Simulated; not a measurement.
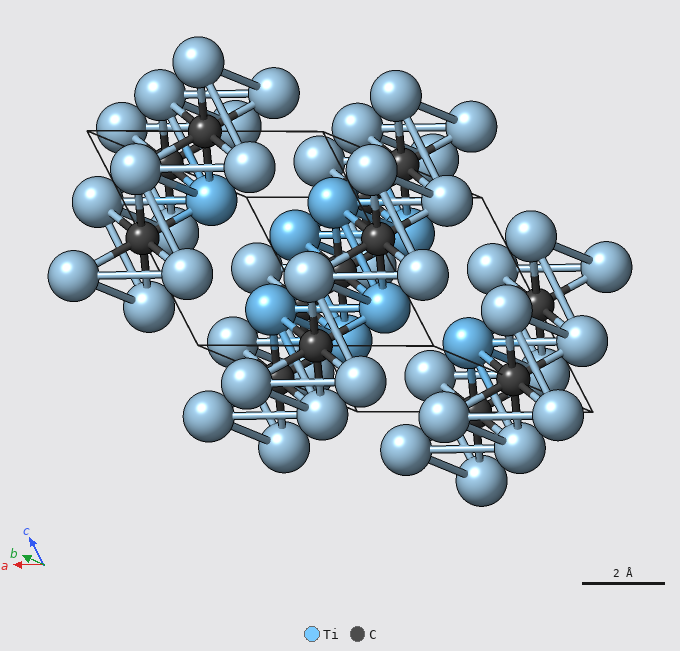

**Figure 1.** The structure as given in the input (ball-and-stick view of the cell of the calculation, seen at an oblique angle; neighbours outside the cell are drawn fainter). An atom can appear more than once, as a periodic image.

**Single-point calculation, with input and output: Ti2C**

- system: Ti2C (R-3m, 12 atoms in the cell)
- method: DFT PBEsol, scalar-relativistic, plane waves, PAW, no spin polarisation

The structure derives from a Materials Project entry. It belongs to a series of runs on one base structure; here: the relaxed cell repeated 4 times.

The input
```yaml
crystal:
  lattice:
    - [-3.0528071903, -1.7625390531, 4.7727429405]
    - [3.0528071903, -1.7625390531, 4.7727429405]
    - [0.0, 3.5250781062, 4.7727429405]
  atoms:
    - { symbol: Ti, position: [0.2458180107, 0.2458180107, 0.2458180107] }
    - { symbol: Ti, position: [0.7458180107, 0.7458180107, 0.2458180107] }
    - { symbol: Ti, position: [0.7458180107, 0.2458180107, 0.7458180107] }
    - { symbol: Ti, position: [0.2458180107, 0.7458180107, 0.7458180107] }
    - { symbol: Ti, position: [0.7541819893, 0.7541819893, 0.7541819893] }
    - { symbol: Ti, position: [0.2541819893, 0.2541819893, 0.7541819893] }
    - { symbol: Ti, position: [0.2541819893, 0.7541819893, 0.2541819893] }
    - { symbol: Ti, position: [0.7541819893, 0.2541819893, 0.2541819893] }
    - { symbol: C, position: [0.5, 0.5, 0.5] }
    - { symbol: C, position: [0.0, 0.0, 0.5] }
    - { symbol: C, position: [0.0, 0.5, 0.0] }
    - { symbol: C, position: [0.5, 0.0, 0.0] }
basis:
  ecutwfc: 420
kpoints:
  mp_grid: { grid: [12, 12, 12] }
hamiltonian:
  xc: pbesol
scf:
  occupations: { method: gaussian, width: 0.15 }
output:
  forces: true
  stress: true
  eigenvalues: true
```

Run on 1 thread of Intel Xeon @ 2.50GHz (Skylake/Cascade Lake), 189 GiB of memory available, shared host.

Run as:
```bash
dft run input.yaml --threads 1 --pin off --max-ram 2560MiB --backend cpu --events-out ev --progress --plain --runs-dir out
```

The program's output
```
Engine: dft, x86_64-unknown-linux-gnu
Pseudopotentials: kind: paw
Pseudopotential: Ti, paw, valence charge 12, recommended cutoff 420 eV (normal), Ti.paw
Pseudopotential: C, paw, valence charge 4, recommended cutoff 420 eV (normal), C.paw
Functional definition: PBEsol
  exchange = pbesol_x
  correlation = pbesol_c
Crystal: 12 atoms, lattice volume = 154.084 Å³
Basis set: ecut = 420 eV, 2997 PW (Γ), exchange–correlation on 80×80×80 points (8 copies of the dense FFT grid, shifted against one another)
Bands: 68, of which v1, the nominal top of the filled ones, is band 56 counted from 1 (55 counted from 0)
Symmetry: 48 space group operations
Space group: R-3m (ITA 166), of the structure as read, at distance tolerance 5.4e-5 Å
k-points: 189 of 1728
Non-local potential: Ti, projectors of the file, l = 0: 3, l = 1: 2, l = 2: 3, l = 3: 1
Non-local potential: C, projectors of the file, l = 0: 2, l = 1: 2, l = 2: 1
PAW form: soft (Blöchl's): semilocal exchange-correlation on the pseudo side does not see the compensation charge
PAW frozen core: Ti, regenerated for the run's functional, and the local potential with it (the file was generated under x = pbe(κ = 0.804, μ = 0.2195149727645171), c = pbe(β = 0.06672455060314922))
PAW frozen core: C, regenerated for the run's functional, and the local potential with it (the file was generated under x = pbe(κ = 0.804, μ = 0.2195149727645171), c = pbe(β = 0.06672455060314922))
PAW one-centre angular grid: Ti, 590 points (default); XC on 64 Gauss nodes
PAW one-centre angular grid: C, 110 points (default); XC on 64 Gauss nodes
Initial density: superposition of atomic densities (neutral atoms: chi_scale 0, normalization atom), corrected by the library's trained network
Initial wavefunctions: pseudopotential atomic-orbital guess
Functional: x = pbesol(κ = 0.804, μ = 0.12345679012345678), c = pbesol(β = 0.046)
SCF iter   1: F=—  HF=-20786.496751 eV  |F-HF|=—  |Δ(HF+E_count)|=         —  Δρ=8.88e-3  dr2=9.98e-2  ethr=1.77e-3  ⟨swp⟩=4.9  Hψ=48927  notcnv=0
preconditioner: auto → Kerker (q_TF=auto, 2.587 Å⁻¹)  [metal: Δε(μ)=0.005 eV  Ē_g=5.107 eV  σ=0.150 eV  W_gap=0.02  n_scr=56 (ndim 8)  ℏωp=20.7 eV  f_vac=0.000  D(μ)=7.00/eV (n_scr^D=58)]
SCF iter   2: F=—  HF=-20786.469978 eV  |F-HF|=—  |Δ(HF+E_count)|=   2.68e-2  Δρ=4.70e-3  dr2=3.61e-2  ethr=8.91e-5  ⟨swp⟩=1.3  Hψ=15079  notcnv=0  defer=4
SCF iter   3: F=—  HF=-20786.460238 eV  |F-HF|=—  |Δ(HF+E_count)|=   9.74e-3  Δρ=9.86e-4  dr2=3.66e-3  ethr=3.23e-5  ⟨swp⟩=2.0  Hψ=16294  notcnv=0  defer=4
SCF iter   4: F=—  HF=-20786.459548 eV  |F-HF|=—  |Δ(HF+E_count)|=   6.90e-4  Δρ=3.78e-4  dr2=3.69e-4  ethr=3.26e-6  ⟨swp⟩=2.0  Hψ=16549  notcnv=0  defer=4
SCF iter   5: F=—  HF=-20786.459450 eV  |F-HF|=—  |Δ(HF+E_count)|=   9.79e-5  Δρ=8.46e-5  dr2=1.29e-5  ethr=3.29e-7  ⟨swp⟩=2.0  Hψ=16391  notcnv=0  defer=4
SCF iter   6: F=—  HF=-20786.459406 eV  |F-HF|=—  |Δ(HF+E_count)|=   4.38e-5  Δρ=2.38e-5  dr2=1.09e-6  ethr=1.15e-8  ⟨swp⟩=2.7  Hψ=20983  notcnv=0  defer=6
SCF iter   7: F=—  HF=-20786.459406 eV  |F-HF|=—  |Δ(HF+E_count)|=   2.67e-7  Δρ=8.24e-6  dr2=1.21e-7  ethr=9.71e-10  ⟨swp⟩=2.5  Hψ=22174  notcnv=0  defer=8
SCF iter   8: F=-20786.459406 eV  HF=-20786.459406 eV  |F-HF|=5.69e-9  |Δ(HF+E_count)|=   2.18e-8  Δρ=2.14e-6  dr2=9.13e-9  ethr=8.93e-11  ⟨swp⟩=9.5  Hψ=46443  notcnv=0
SCF 1 converged in 8 iterations: F = -20786.459406 eV  dr2 = 9.13e-9
  greatest PAW one-centre occupation: 0.999 electrons in one spin orbital (limit 2), on the Ti atom at site 7 (counted from 0), in its partial waves of l = 0
SCF converged after 8 iterations
Free energy (F): -20786.459406 eV
Harris-Foulkes:  -20786.459406 eV  (|F-HF|=5.69e-9)
Internal energy: -20786.376559 eV  (E = F + TS)
E sigma→0 (E₀):  -20786.417982 eV
Entropy (-TS):   -0.082847 eV (-6.904 meV/atom)
Fermi energy:    13.588517 eV
--- Per-component energies (eV) ---
  E_band       = -1131.028445
  E_kinetic    = 2544.974491
  E_local      = -6934.518991  (includes V_loc(G=0)·N_el)
  E_nonlocal   = 170.733870
  E_hartree    = 2846.411129
  E_xc         = -974.082985
  E_vxc        = -1222.263987  (∫ρ·V_xc dr)
  E_paw        = -8555.833081  (= ΣΔE_a)
  E_vpaw       = -1382.773612  (= ΣTr[D̂ρ^β])
  E_aug_tail   = 0.001077  (compensation charges beyond the density's cutoff)
  E_ewald      = -9885.261545
  E_core_change = 1.199477  (= ΣΔE_core)
  E_smearing   = -0.082847  (= −TS)
  E_closure    = -0.000000  (closes the sum)
  Σ components = -20786.459406   (vs F -20786.459406, Δ=0.00e0)
--- Forces (eV/Å), atoms counted from 1 ---
  atom   1  Ti     0.00000000     0.00000000     0.00135957
  atom   2  Ti     0.00000000     0.00000000     0.00135957
  atom   3  Ti     0.00000000     0.00000000     0.00135957
  atom   4  Ti     0.00000000     0.00000000     0.00135957
  atom   5  Ti    -0.00000000    -0.00000000    -0.00135957
  atom   6  Ti     0.00000000    -0.00000000    -0.00135957
  atom   7  Ti     0.00000000    -0.00000000    -0.00135957
  atom   8  Ti    -0.00000000    -0.00000000    -0.00135957
  atom   9  C     -0.00000000     0.00000000    -0.00000000
  atom  10  C      0.00000000    -0.00000000     0.00000000
  atom  11  C     -0.00000000     0.00000000     0.00000000
  atom  12  C     -0.00000000     0.00000000    -0.00000000
  max |Σ_I F_I| component: 1.27e-17 eV/Å
--- Stress (GPa, compression-positive) ---
        0.022709      -0.000000      -0.000000
        0.000000       0.022709       0.000000
        0.000000       0.000000       0.042130
  P = ⅓ Tr σ = 0.0292 GPa (0.292 kbar)
--- Band table (eV; the first three rows and the last of 189) ---
  k-point 0: bands = ["-42.8167", "-42.7280", "-42.7280", "-42.7280", "-42.7025", "-42.6903", "-42.6903", "-42.6903", "-19.5407", "-19.4642", "-19.4642", "-19.4642", "-19.4338", "-19.4338", "-19.4338", "-19.1061", "-19.1061", "-19.1061", "-19.0755", "-19.0755", "-19.0755", "-18.9763", "-18.9763", "-18.9763", "-18.9738", "-18.9738", "-18.9312", "-18.9312", "-18.9312", "-18.9158", "-18.8909", "-18.8909", "2.1914", "3.6875", "3.6875", "3.6875", "8.4704", "8.4704", "8.4704", "8.6432", "10.6935", "10.6935", "10.6935", "10.9499", "10.9499", "10.9499", "11.0090", "11.0090", "11.5881", "11.8627", "11.8627", "11.8627", "12.7054", "12.7054", "12.7054", "14.0928", "14.0928", "14.5198", "14.5198", "14.5198", "14.6089", "15.6017", "15.6017", "16.1783", "16.1783", "16.1783", "16.5736", "16.5736"]
  k-point 1: bands = ["-42.8152", "-42.7296", "-42.7275", "-42.7275", "-42.7022", "-42.6908", "-42.6908", "-42.6904", "-19.5366", "-19.4610", "-19.4610", "-19.4574", "-19.4295", "-19.4289", "-19.4289", "-19.1096", "-19.1096", "-19.1040", "-19.0777", "-19.0738", "-19.0738", "-18.9795", "-18.9788", "-18.9788", "-18.9762", "-18.9751", "-18.9356", "-18.9356", "-18.9305", "-18.9181", "-18.8983", "-18.8914", "2.2187", "3.6655", "3.6881", "3.6881", "8.4873", "8.5069", "8.5069", "8.6712", "10.6643", "10.6893", "10.6893", "10.8627", "10.8897", "10.8897", "10.9608", "11.0195", "11.7134", "11.8953", "11.9261", "11.9261", "12.7068", "12.7068", "12.7087", "14.0670", "14.1103", "14.4823", "14.4823", "14.4979", "14.6166", "15.5489", "15.5770", "16.0512", "16.1587", "16.1587", "16.4012", "16.4012"]
  k-point 2: bands = ["-42.8109", "-42.7344", "-42.7260", "-42.7260", "-42.7015", "-42.6923", "-42.6923", "-42.6907", "-19.5248", "-19.4517", "-19.4517", "-19.4424", "-19.4151", "-19.4151", "-19.4127", "-19.1196", "-19.1196", "-19.0976", "-19.0832", "-19.0687", "-19.0687", "-18.9965", "-18.9865", "-18.9865", "-18.9832", "-18.9715", "-18.9475", "-18.9475", "-18.9321", "-18.9283", "-18.9121", "-18.8931", "2.2985", "3.5998", "3.6898", "3.6898", "8.5386", "8.6140", "8.6140", "8.7519", "10.5789", "10.5842", "10.6722", "10.6722", "10.7433", "10.7433", "10.9915", "11.0487", "11.9308", "11.9854", "12.0789", "12.0789", "12.7157", "12.7157", "12.7232", "13.9857", "14.1603", "14.3799", "14.3799", "14.4426", "14.6366", "15.4239", "15.5214", "15.7665", "16.0081", "16.0081", "16.1737", "16.1737"]
  k-point 188: bands = ["-42.7840", "-42.7357", "-42.7173", "-42.7173", "-42.7173", "-42.7011", "-42.7011", "-42.7011", "-19.3698", "-19.3698", "-19.3698", "-19.3421", "-19.3160", "-19.3160", "-19.3160", "-19.1642", "-19.1642", "-19.1642", "-19.1261", "-19.1093", "-19.1093", "-19.1093", "-19.0610", "-19.0610", "-19.0610", "-18.9774", "-18.9774", "-18.9774", "-18.9469", "-18.9469", "-18.9182", "-18.9182", "2.4760", "3.6962", "3.6962", "3.6962", "7.8514", "8.8492", "8.8492", "8.8492", "10.5301", "10.5301", "10.5301", "11.1283", "11.1283", "11.1283", "11.1691", "11.1691", "12.2700", "12.2700", "12.2700", "12.6053", "12.6053", "12.6053", "12.7182", "13.6975", "13.7392", "13.7392", "13.7392", "14.4743", "14.4743", "15.4291", "15.4291", "15.4834", "15.4834", "15.4834", "15.7404", "15.7404"]
```

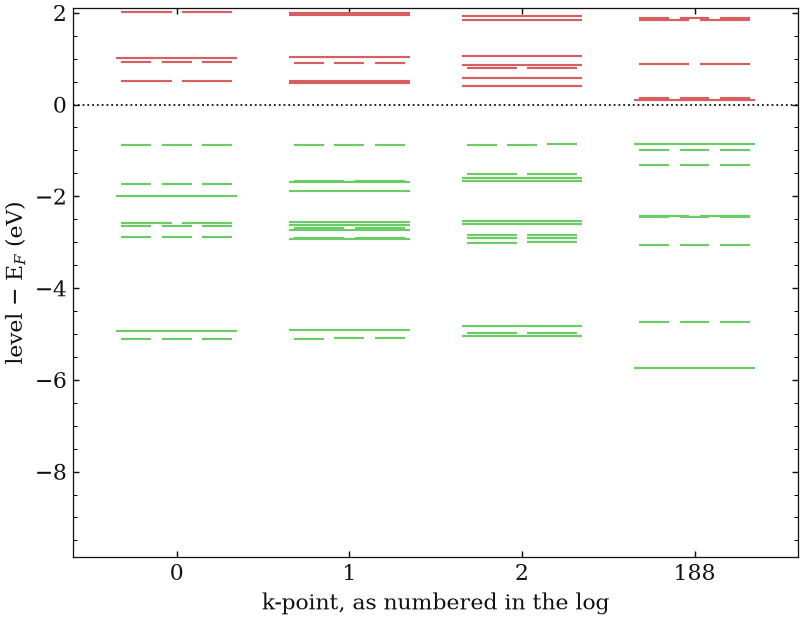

**Figure 2.** Kohn–Sham levels near the Fermi level (dotted) at the few k-points that the log prints; levels within 0.02 eV of each other stand side by side. The system is metallic on the full mesh.

Results in brief

- outcome: converged
- space group (tolerance 0.01 Å): R-3m (166)
- electrons treated: 112
- free energy: −20786.4594 eV
- Fermi energy: 13.589 eV
- gap on the k-point mesh: none (metallic)
- pressure: 0.03 GPa
- largest force (length of the vector): 0.001 eV/Å
- wall time: 4.3 min
- peak memory: 1.4 GiB
